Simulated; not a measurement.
# FGeH4NSi: a spread of methods and bases, part 2 of 2

Gaussian basis; the settings change from run to run.

**7. HSE06/def2-mTZVPP**

Options: relativity set to scalar.

in.yaml

```yaml
crystal:
  periodic: [false, false, false]
  atoms:
    - {symbol: F, position_ang: [-0.820537, 2.304778, 0.554132]}
    - {symbol: Ge, position_ang: [-0.230466, 1.053329, -0.512542]}
    - {symbol: N, position_ang: [0.918641, -0.110920, 0.352751]}
    - {symbol: Si, position_ang: [-0.418311, -1.149453, 0.077042]}
    - {symbol: H, position_ang: [0.346612, 1.835233, -1.698161]}
    - {symbol: H, position_ang: [1.816543, -0.123490, 0.806996]}
    - {symbol: H, position_ang: [-1.259864, -1.574553, 1.225853]}
    - {symbol: H, position_ang: [-0.260418, -2.292124, -0.861970]}
basis:
  gaussian: {orbitals: def2-mTZVPP}
hamiltonian: {xc: {name: HSE06}, pseudopotentials: {relativity: scalar}}
```

Started as:

```
dft run in.yaml --threads 4 --pin off --events-out ev --progress --plain --max-ram 10444MiB
```

What it wrote, cut to the lines that bear on the results:

```text
Functional definition: HSE06
  name "HSE06"
  cite "Heyd, Scuseria & Ernzerhof, J. Chem. Phys. 118, 8207 (2003) doi:10.1063/1.1564060"
  cite "Krukau, Vydrov, Izmaylov & Scuseria, J. Chem. Phys. 125, 224106 (2006) doi:10.1063/1.2404663"
  cite "Heyd & Scuseria, J. Chem. Phys. 120, 7274 (2004) doi:10.1063/1.1668634"
  cite "Ernzerhof & Perdew, J. Chem. Phys. 109, 3313 (1998) doi:10.1063/1.476928"
  cite "Perdew, Burke & Ernzerhof, Phys. Rev. Lett. 77, 3865 (1996) doi:10.1103/PhysRevLett.77.3865"
  parent pbe
[...]
  # The whole range is PBE's own exchange, as in plane waves. The composition of these papers is wPBEh.
[...]
1196 factors; their error is unknown
97 factors; integrals over basis functions are off by at most 3.7e-7 eV
[...]
mean field -69139.77390635 eV, -2540.8398264365 hartree, gradient 2.7e-5 eV, S^2 0.000000; 0 other end points of the search recorded, 0 dependent functions left out
reference -69139.77394268 eV, -2540.8398277715 hartree; 33, 33 occupied and 98, 98 virtual orbitals, 1196 factors
Total energy: -69139.77394268 eV, -2540.8398277715 hartree
Relativity: scalar
```

It took 0.8 s on 4 threads of Intel Xeon Platinum 8488C, shared host; peak memory 0.4 GiB.

**8. PBE0/def2-TZVP**

Options: coordinates scaled by 1.12, density fitting with def2-universal-jkfit, D4 dispersion.

in.yaml

```yaml
crystal:
  periodic: [false, false, false]
  atoms:
    - {symbol: F, position_ang: [-0.919001, 2.581351, 0.620628]}
    - {symbol: Ge, position_ang: [-0.258122, 1.179729, -0.574047]}
    - {symbol: N, position_ang: [1.028878, -0.124230, 0.395081]}
    - {symbol: Si, position_ang: [-0.468509, -1.287388, 0.086287]}
    - {symbol: H, position_ang: [0.388206, 2.055461, -1.901940]}
    - {symbol: H, position_ang: [2.034528, -0.138309, 0.903835]}
    - {symbol: H, position_ang: [-1.411048, -1.763500, 1.372955]}
    - {symbol: H, position_ang: [-0.291668, -2.567179, -0.965407]}
basis:
  gaussian: {orbitals: def2-TZVP, fitting: {mean_field: def2-universal-jkfit}}
hamiltonian: {xc: {name: PBE0}, dispersion: d4}
output: {forces: true}
```

The command is unchanged.

What it wrote, cut to the lines that bear on the results:

```text
Functional definition: PBE0
  name "PBE0"
  cite "Adamo & Barone, J. Chem. Phys. 110, 6158 (1999) doi:10.1063/1.478522"
  cite "Perdew, Burke & Ernzerhof, Phys. Rev. Lett. 77, 3865 (1996) doi:10.1103/PhysRevLett.77.3865"
  parent pbe
[...]
620 factors; integrals over basis functions are off by at most 1.6e0 eV
[...]
mean field -68653.43358850 eV, -2522.9671494088 hartree, gradient 3.1e-5 eV, S^2 0.000000; 0 other end points of the search recorded, 0 dependent functions left out
[...]
reference -68653.43361957 eV, -2522.9671505506 hartree; 33, 33 occupied and 138, 138 virtual orbitals, 620 factors
Total energy: -68653.58283217 eV, -2522.9726340124 hartree
Atom 0 at    -0.919001     2.581351     0.620628 Å, force     1.121564    -2.304575    -2.034648 eV/Å
Atom 1 at    -0.258122     1.179729    -0.574047 Å, force     1.106422    -0.137952     2.143631 eV/Å
Atom 2 at     1.028878    -0.124230     0.395081 Å, force    -1.068291    -0.174724    -0.368865 eV/Å
Atom 3 at    -0.468509    -1.287388     0.086287 Å, force     1.957322     1.418723     0.584372 eV/Å
Atom 4 at     0.388206     2.055461    -1.901940 Å, force    -0.729529    -0.948657     1.619776 eV/Å
Atom 5 at     2.034528    -0.138309     0.903835 Å, force    -3.321843    -0.122009    -1.587109 eV/Å
Atom 6 at    -1.411048    -1.763500     1.372955 Å, force     1.178641     0.633280    -1.679287 eV/Å
Atom 7 at    -0.291668    -2.567179    -0.965407 Å, force    -0.244286     1.635914     1.322130 eV/Å
Dipole moment:     0.180743    -0.600167    -0.328877 e Å
```

Run time: 1 s. Hardware: 4 threads of Intel Xeon Platinum 8488C, shared host; peak memory 0.4 GiB.

Largest force 3.684 eV/Å, dipole 3.40 D.

**9. B97M-V/aug-cc-pVTZ**

Set apart from the defaults: density fitting with cc-pVTZ-jkfit, high accuracy.

in.yaml

```yaml
crystal:
  periodic: [false, false, false]
  atoms:
    - {symbol: F, position_ang: [-0.820537, 2.304778, 0.554132]}
    - {symbol: Ge, position_ang: [-0.230466, 1.053329, -0.512542]}
    - {symbol: N, position_ang: [0.918641, -0.110920, 0.352751]}
    - {symbol: Si, position_ang: [-0.418311, -1.149453, 0.077042]}
    - {symbol: H, position_ang: [0.346612, 1.835233, -1.698161]}
    - {symbol: H, position_ang: [1.816543, -0.123490, 0.806996]}
    - {symbol: H, position_ang: [-1.259864, -1.574553, 1.225853]}
    - {symbol: H, position_ang: [-0.260418, -2.292124, -0.861970]}
basis:
  gaussian: {orbitals: aug-cc-pVTZ, fitting: {mean_field: cc-pVTZ-jkfit}}
hamiltonian: {xc: {name: B97M-V}}
accuracy: high
output: {forces: true}
```

Same command.

What it wrote, cut to the lines that bear on the results:

```text
Functional definition: B97M-V
  name "B97M-V"
  cite "Mardirossian & Head-Gordon, J. Chem. Phys. 142, 074111 (2015) doi:10.1063/1.4907719"
  cite "Becke, J. Chem. Phys. 107, 8554 (1997) doi:10.1063/1.475007"
  cite "Vydrov & Van Voorhis, J. Chem. Phys. 133, 244103 (2010) doi:10.1063/1.3521275"
  # Of w^i u^j: cxij and so on, Table III.
[...]
  gx(w, u) = cx00 + cx01*u + cx02*u^2 + (cx10 + cx11*u)*w
  gss(w, u) = css00 + css02*u^2 + css10*w + (css32*w^3 + css42*w^4)*u^2
  gos(w, u) = cos00 + cos01*u + cos03*u^3 + cos10*w + cos32*w^3*u^2
[...]
      + integral(e_c_pw_mod_opposite_spin*gos(b97_w_opposite, b97_u_opposite)) + vv10(b, c)
606 factors; integrals over basis functions are off by at most 8.4e-1 eV
[...]
mean field -68657.89547829 eV, -2523.1311208340 hartree, gradient 7.9e-8 eV, S^2 0.000000; 0 other end points of the search recorded, 0 dependent functions left out
[...]
reference -68657.89549131 eV, -2523.1311213125 hartree; 33, 33 occupied and 260, 260 virtual orbitals, 606 factors
Total energy: -68657.89549131 eV, -2523.1311213125 hartree
Atom 0 at    -0.820537     2.304778     0.554132 Å, force     0.057381    -0.102259    -0.086058 eV/Å
Atom 1 at    -0.230466     1.053329    -0.512542 Å, force     0.020127     0.088475     0.063380 eV/Å
Atom 2 at     0.918641    -0.110920     0.352751 Å, force     0.124820     0.101454     0.038212 eV/Å
Atom 3 at    -0.418311    -1.149453     0.077042 Å, force    -0.048839     0.016496    -0.028131 eV/Å
Atom 4 at     0.346612     1.835233    -1.698161 Å, force    -0.022545    -0.020271     0.049995 eV/Å
Atom 5 at     1.816543    -0.123490     0.806996 Å, force    -0.132271    -0.014299    -0.061027 eV/Å
Atom 6 at    -1.259864    -1.574553     1.225853 Å, force     0.003823    -0.035482     0.003067 eV/Å
Atom 7 at    -0.260418    -2.292124    -0.861970 Å, force    -0.002494    -0.034114     0.020562 eV/Å
Dipole moment:     0.241411    -0.349857    -0.186416 e Å
```

Wall time 20 s (4 threads of Intel Xeon Platinum 8488C, shared host); peak memory 0.84 GiB.

Largest force 0.165 eV/Å, dipole 2.23 D.

**10. B2PLYP/x2c-TZVPPall**

Options: a point charge of 1.00 e beside it.

Changes to in.yaml since step 9:

```diff
@@ -12,5 +12,3 @@
 basis:
-  gaussian: {orbitals: aug-cc-pVTZ, fitting: {mean_field: cc-pVTZ-jkfit}}
-hamiltonian: {xc: {name: B97M-V}}
-accuracy: high
-output: {forces: true}
+  gaussian: {orbitals: x2c-TZVPPall, point_charges: [{charge: 1.00, position_ang: [4.863, 0.882, 0.619]}]}
+hamiltonian: {xc: {name: B2PLYP}}
```

Launched as before.

What it wrote, cut to the lines that bear on the results:

```text
Functional definition: B2PLYP
  name "B2PLYP"
  cite "Grimme, J. Chem. Phys. 124, 034108 (2006) doi:10.1063/1.2148954"
  cite "Becke, Phys. Rev. A 38, 3098 (1988) doi:10.1103/PhysRevA.38.3098"
  cite "Lee, Yang & Parr, Phys. Rev. B 37, 785 (1988) doi:10.1103/PhysRevB.37.785"
[...]
1271 factors; integrals over basis functions are off by at most 9.8e-4 eV
[...]
mean field -69259.62053240 eV, -2545.2441087087 hartree, gradient 6.9e-6 eV, S^2 0.000000; 0 other end points of the search recorded, 0 dependent functions left out
16 core orbitals not correlated: weight in the atoms' cores, before any rotation towards them, 1.000 or more for the frozen orbitals, at most 0.000 for the correlated occupied ones
reference -69259.62069868 eV, -2545.2441148195 hartree; 17, 17 occupied and 175, 175 virtual orbitals, 1271 factors
second order -27.66403214 eV of doubles, -0.00000000 eV of singles
Total energy: -69267.08998736 eV, -2545.5186061155 hartree
Relativity: scalar
```

Run time: 2.8 s. Hardware: 4 threads of Intel Xeon Platinum 8488C, shared host; peak memory 0.52 GiB.

**11. The runs in one table**

```csv
level,charge,multiplicity,geometry,functions,energy (eV),time
B2GP-PLYP/def2-TZVPP,0,1,relaxed,208,-68649.018,2.8 s
PBE-QIDH/pcseg-2,0,1,"relaxed, point charge",193,-68644.091,6 s
LC-wPBE/x2c-TZVPPall,0,3,relaxed,208,-69268.138,11 s
B3LYP/cc-pVTZ,0,1,shaken,193,-68660.167,12 s
PBE-QIDH/def2-TZVP,0,1,relaxed,171,-68643.975,3.3 s
HSE06/def2-mTZVPP,0,1,relaxed,131,-69139.774,0.8 s
PBE0/def2-TZVP,0,1,scaled,171,-68653.583,1 s
B97M-V/aug-cc-pVTZ,0,1,relaxed,293,-68657.895,20 s
B2PLYP/x2c-TZVPPall,0,1,"relaxed, point charge",208,-69267.090,2.8 s
```

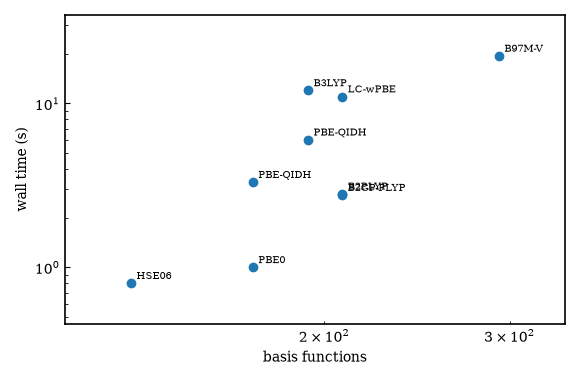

Wall time against the number of basis functions (shared host).

**12. Results**

What follows sums up all 2 parts.

```
                                         quantity                     value
                                             runs                         9
                                         quickest  HSE06/def2-mTZVPP, 0.8 s
                                          slowest  B97M-V/aug-cc-pVTZ, 20 s
spread of total energies, same state and geometry                  495.8 eV
                  dipole, same state and geometry            2.23 to 2.43 D
```

In words: Run time spans a factor of 24, from HSE06/def2-mTZVPP to B97M-V/aug-cc-pVTZ. The jobs differ in tasks and options as well as level. The totals spread over 496 eV; they can't be compared across methods or bases. Some of these runs are scalar-relativistic and others not, which shifts the totals of all-electron atoms past neon by several eV an atom and more; core potentials, where a basis has them, take the core out of the total altogether. At the PBE0-D4/def2-TZVP geometry and in the same state, the sound runs without point charges leave forces up to 0.37 eV/Å (PBE-QIDH/def2-TZVP), against 51.6 eV/Å where the atoms were moved.
